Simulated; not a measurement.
# Atoms in V₂CuO₆

V₂CuO₆, triclinic, space group P1̄ (No. 2), a = 3.588 Å, b = 4.963 Å, c = 6.726 Å, α = 79.9°, β = 86.1° and γ = 74.8°. Cell and atoms were relaxed with PBEsol.

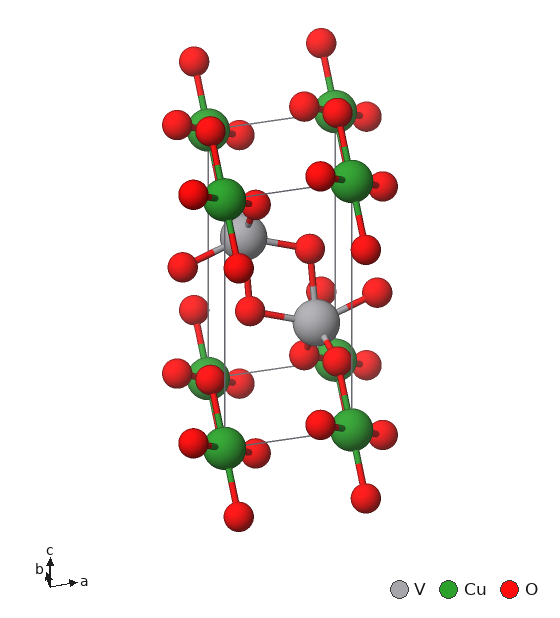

Thin lines mark the conventional cell. Atoms beyond the cell are drawn where they complete the neighbours of those inside.

**How many O atoms surround each V, and how far away?** Five O, two at 1.66–1.67 Å and three at 1.87–1.99 Å.

**How many O atoms surround each Cu, and how are they arranged?** Four O, in a flat square, 1.88–1.91 Å away.

Measured cost: 5.3 min on 4 threads of Intel Xeon Platinum 8259CL at 2.50GHz (Skylake/Cascade Lake), shared host (cell relaxation, PBEsol, spin-polarised, V2CuO6, 9 atoms, k-mesh 8×6×4, cutoff 420 eV).
